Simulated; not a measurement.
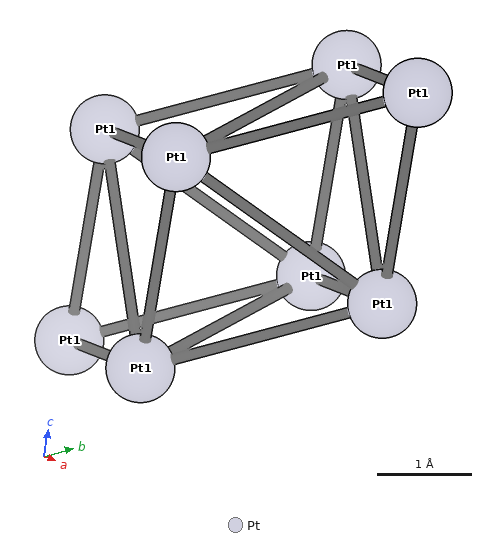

Figure 1. The structure (ball-and-stick view of the reduced cell, seen slightly off an axis; atoms are numbered from 1 in the order of the input). Near neighbours in the crystal (not all of them lie inside the picture): Pt has 12 Pt at 2.74 to 2.83 Å.

Single-point calculation, with input and output: Pt

System: Pt (1 atom in the cell).
Method: DFT, r2SCAN, plane waves, PAW, no spin polarisation.

The structure derives from an entry of the Crystallography Open Database. Some settings of this run were made unusual or wrong on purpose. Figures and captions count atoms from 1; the log counts them from 0 in places.

Input file
```yaml
crystal:
  lattice:
    - [0.0, 2.0045873128, 2.0045873128]
    - [1.9701103811, 0.0344769317, 1.9701103811]
    - [1.9701103811, 1.9701103811, 0.0344769317]
  atoms:
    - { symbol: Pt, position: [0.0, 0.0, 0.0] }
basis:
  ecutwfc: 500
kpoints:
  mp_grid: { grid: [26, 26, 26] }
hamiltonian:
  xc: r2scan
scf:
  occupations: { method: fixed }
  max_iter: 50
output:
  forces: true
  eigenvalues: true
  stress: true
```

Launch command:
```bash
dft run input.yaml --threads 1 --pin off --max-ram 2560MiB --backend cpu --events-out ev --progress --plain --runs-dir out
```

The program's output
```
Engine: dft, aarch64-unknown-linux-gnu
Pseudopotentials: kind: paw
Pseudopotential: Pt, paw, valence charge 18, recommended cutoff 500 eV (meta_gga), Pt.paw
Functional definition: r2SCAN
  parameter k0 = 0.174
  parameter k1 = 0.065
  parameter a1 = 4.9479
  exchange = r2scan_x(k0 = k0, k1 = k1, a1 = a1)
  correlation = r2scan_c
Crystal: 1 atoms, lattice volume = 15.289 Å³
Basis set: ecut = 500 eV, 387 PW (Γ), exchange–correlation on 96×96×96 points (64 copies of the dense FFT grid, shifted against one another)
Bands: 13, of which v1, the nominal top of the filled ones, is band 9 counted from 1 (8 counted from 0)
Symmetry: 8 space group operations
Space group: Immm (ITA 71), of the structure as read, at distance tolerance 2.5e-5 Å
k-points: 2471 of 17576
Non-local potential: Pt, projectors of the file, l = 0: 3, l = 1: 2, l = 2: 2, l = 3: 1
PAW form: soft (Blöchl's): semilocal exchange-correlation on the pseudo side does not see the compensation charge
PAW frozen core: Pt, regenerated for the run's functional (the file was generated under x = pbe(κ = 0.804, μ = 0.2195149727645171), c = pbe(β = 0.06672455060314922))
PAW one-centre angular grid: Pt, 590 points (default); XC on 160 Gauss nodes
Initial density: superposition of atomic densities (neutral atoms: chi_scale 0, normalization atom), corrected by the library's trained network
Initial wavefunctions: pseudopotential atomic-orbital guess
Functional: x = r2scan, c = r2scan; τ floored in thin density (d = 2e-4 eV/Å³)
SCF iter   1: F=—  HF=-12536.308749 eV  |F-HF|=—  |Δ(HF+E_count)|=         —  Δρ=3.30e-2  dr2=6.20e-2  dr2_τ=8.49e-3  ethr=1.77e-3  ⟨swp⟩=4.9  Hψ=157666  notcnv=0  defer=4929
preconditioner: auto → none  [insulator: Δε(μ)=0.003 eV  Ē_g=15.418 eV  n_scr=8 (ndim 8)  ℏωp=30.0 eV  f_vac=0.000  ε∞_Penn≈4.8]
SCF iter   2: F=—  HF=-12536.304422 eV  |F-HF|=—  |Δ(HF+E_count)|=   4.33e-3  Δρ=1.50e-2  dr2=7.05e-3  dr2_τ=2.65e-3  ethr=3.44e-4  ⟨swp⟩=2.6  Hψ=65100  notcnv=0  defer=4938
SCF iter   3: F=—  HF=-12536.304578 eV  |F-HF|=—  |Δ(HF+E_count)|=   1.57e-4  Δρ=6.93e-3  dr2=1.48e-3  dr2_τ=1.15e-4  ethr=3.91e-5  ⟨swp⟩=2.5  Hψ=42657  notcnv=0  defer=4942
SCF iter   4: F=—  HF=-12536.304610 eV  |F-HF|=—  |Δ(HF+E_count)|=   3.16e-5  Δρ=2.47e-4  dr2=8.53e-6  dr2_τ=9.86e-7  ethr=8.20e-6  ⟨swp⟩=2.1  Hψ=38464  notcnv=0  defer=4942
SCF iter   5: F=—  HF=-12536.304617 eV  |F-HF|=—  |Δ(HF+E_count)|=   7.20e-6  Δρ=6.47e-5  dr2=2.77e-7  dr2_τ=3.64e-8  ethr=4.74e-8  ⟨swp⟩=2.2  Hψ=46811  notcnv=0
SCF iter   6: F=-12536.304618 eV  HF=-12536.304618 eV  |F-HF|=2.25e-9  |Δ(HF+E_count)|=   5.13e-7  Δρ=8.19e-6  dr2=3.66e-9  dr2_τ=3.31e-9  ethr=5.56e-10  ⟨swp⟩=6.2  Hψ=155216  notcnv=0
SCF 1 converged in 6 iterations: F = -12536.304618 eV  dr2 = 3.66e-9
  greatest PAW one-centre occupation: 1.000 electrons in one spin orbital (limit 2), on the Pt atom at site 0 (counted from 0), in its partial waves of l = 0
SCF converged after 6 iterations
Free energy (F): -12536.304618 eV
Harris-Foulkes:  -12536.304618 eV  (|F-HF|=2.25e-9)
Internal energy: -12536.304618 eV  (E = F + TS)
E sigma→0 (E₀):  -12536.304618 eV
Fermi energy:    23.300894 eV
--- Per-component energies (eV) ---
  E_band       = -151.882003
  E_kinetic    = 638.638784
  E_local      = -1486.322318  (includes V_loc(G=0)·N_el)
  E_nonlocal   = 202.677860
  E_hartree    = 553.568882
  E_xc         = -250.152847
  E_vxc        = -337.589861  (∫ρ·V_xc dr)
  E_paw        = -9480.158973  (= ΣΔE_a)
  E_vpaw       = -297.993887  (= ΣTr[D̂ρ^β])
  E_aug_tail   = 0.000151  (compensation charges beyond the density's cutoff)
  E_vtau       = 21.568745  (kinetic-family band-sum trace: ∫τ·v_τ [+ j·A + Jᵃ·Aᵃ] dr)
  E_ewald      = -2714.324664
  E_core_change = -0.231494  (= ΣΔE_core)
  E_smearing   = -0.000000  (= −TS)
  E_closure    = 0.000000  (closes the sum)
  Σ components = -12536.304618   (vs F -12536.304618, Δ=0.00e0)
--- Forces (eV/Å), atoms counted from 1 ---
  atom   1  Pt    -0.00000000     0.00000000    -0.00000000
  max |Σ_I F_I| component: 1.48e-31 eV/Å
--- Stress (GPa, compression-positive) ---
        8.283062       0.000000      -0.000000
        0.000000       9.261631      -2.548722
       -0.000000      -2.548722       9.261631
  P = ⅓ Tr σ = 8.9354 GPa (89.354 kbar)
--- Band table (eV; the first three rows and the last of 2471) ---
  k-point 0: bands = ["-77.6970", "-31.0945", "-31.0937", "-31.0895", "12.4019", "18.6996", "18.8767", "19.1427", "21.0817", "21.0896", "38.1089", "42.5679", "43.1603"]
  k-point 1: bands = ["-77.6964", "-31.1016", "-31.0955", "-31.0905", "12.4659", "18.7257", "18.8882", "19.1309", "21.0634", "21.0718", "38.2097", "42.6655", "43.0192"]
  k-point 2: bands = ["-77.6947", "-31.1241", "-31.0991", "-31.0936", "12.6553", "18.7998", "18.8807", "19.1398", "21.0144", "21.0238", "38.4996", "42.2664", "42.9535"]
  k-point 2470: bands = ["-77.6492", "-31.4653", "-31.3738", "-31.2741", "17.0487", "18.0471", "18.2171", "20.7307", "23.1965", "29.7906", "31.3035", "31.9163", "35.4595"]
```

Outcome

- outcome: converged
- space group (tolerance 0.01 Å): Immm (71)
- electrons treated: 18
- free energy: −12536.3046 eV
- Fermi energy: 23.301 eV
- gap on the k-point mesh: none (metallic)
- pressure: 8.94 GPa
- largest force (length of the vector): under 0.001 eV/Å
- hardware: 1 thread of Arm Neoverse V2, 24 GiB of memory available, shared host
- wall time: 58 s
- peak memory: 0.86 GiB

What went wrong

The input was spoiled on purpose: fixed occupations whatever the gap (`scf.occupations`). Fixed occupations are valid only where a gap stays open. The run converged all the same; its numbers are those of the faulty input and shouldn't be used. Warnings of the run: filled and empty bands overlap.
